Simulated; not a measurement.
# The crystal structure of SnTe

SnTe (space group P6₃/mmc, No. 194), a = 4.304 Å and c = 7.842 Å. The picture shows the structure after relaxing cell and atoms with PBEsol.

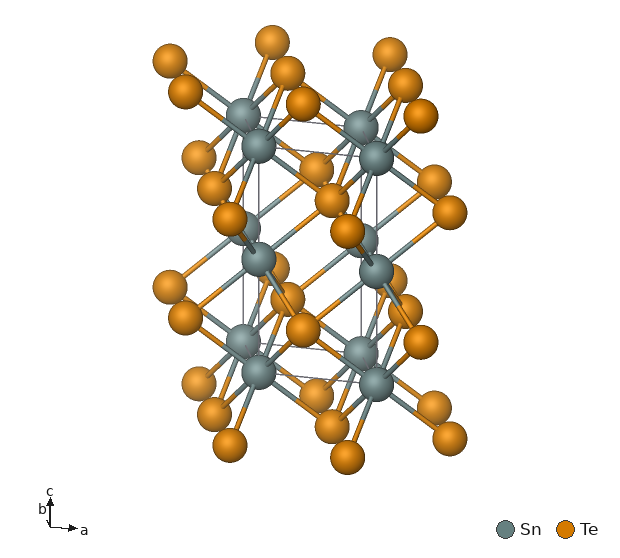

The frame is the conventional cell. Atoms beyond the cell are drawn where they complete the neighbours of those inside.

Each Sn has six Te neighbours, 3.17 Å away, at the corners of an octahedron. The SnTe₆ octahedra share faces, edges and corners with one another. Each Te is bound to six Sn. Taken together, the bonds run through the whole crystal in three dimensions.

The conventional cell holds 2 formula units in 125.8 Å³, which makes a density of 6.50 g/cm³. SnTe normally takes another structure (Fm3̄m).

Run time: 13 s on 4 threads of Intel Xeon 6975P-C (Granite Rapids), shared host (cell relaxation, PBEsol, SnTe, 4 atoms, k-mesh 12×12×6, cutoff 420 eV).
